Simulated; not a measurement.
# The crystal structure of NaSbF₄

NaSbF₄ (space group P2₁/c, No. 14), a = 7.837 Å, b = 5.441 Å, c = 8.157 Å and β = 93.6°. The picture shows the structure after relaxing cell and atoms with LDA.

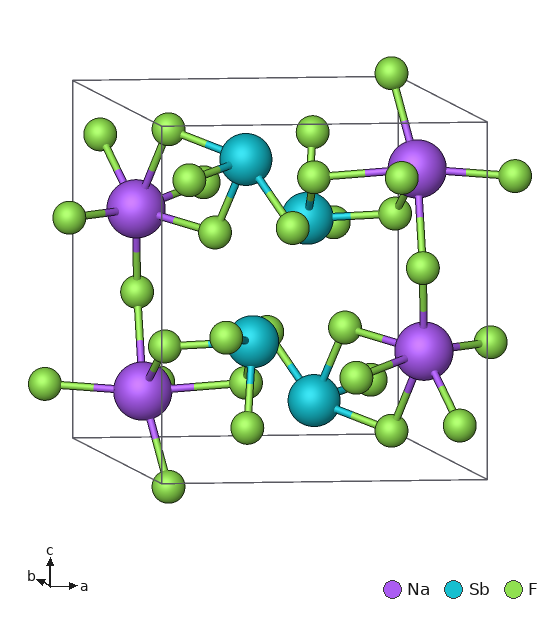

Thin lines mark the conventional cell. Atoms beyond the cell are drawn where they complete the neighbours of those inside.

## Read from the plot

1. How many F atoms surround each Na, and how far away?
2. How many F atoms surround each Sb, and how far away?

## Answers

1. Six F, 2.20–2.35 Å away.
2. Four F, three at 1.98–2.05 Å and one at 2.14 Å.

The run says nothing on whether this crystal structure is the stable one.

The run (cell relaxation, LDA, NaSbF4, 24 atoms, k-mesh 4×5×3, cutoff 420 eV) took 5.2 min on 4 threads of Arm Neoverse V2, shared host.
